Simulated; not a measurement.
# Where the states of TiSi₂ lie

TiSi₂, orthorhombic, space group Cmcm (No. 63); a = 3.530 Å, b = 13.519 Å and c = 3.565 Å. Computed with LDA (a plane-wave cutoff of 420 eV and 10 × 10 × 10 k-points); the density of states was taken on 16 × 16 × 16 k-points. Zero is the Fermi level.

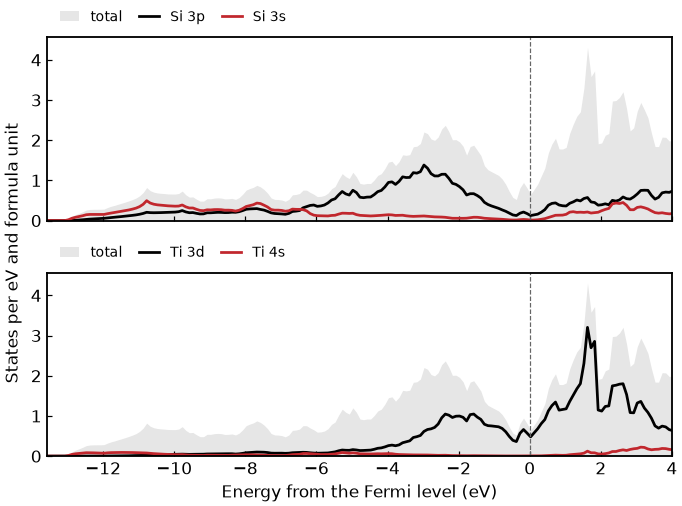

At the Fermi level the density of states is 0.68 states per eV and formula unit, mainly Ti 3d (73 %) with Si 3p (20 %). From the Fermi level filled states run without a break down to −13.0 eV; the lowest 1 eV of this range is a mix of Si 3s (55 %), Ti 4s (31 %) and Si 3p (13 %).

The structure is taken as given: this run doesn't tell whether it is the form that the compound takes at room conditions.

Cost of the run (SCF, bands and DOS, LDA, TiSi2, 6 atoms, k-mesh 10×10×10, cutoff 420 eV, dense mesh 16×16×16): 20 s of wall time on 4 threads of Intel Xeon at 2.60GHz (Ice Lake), shared host.
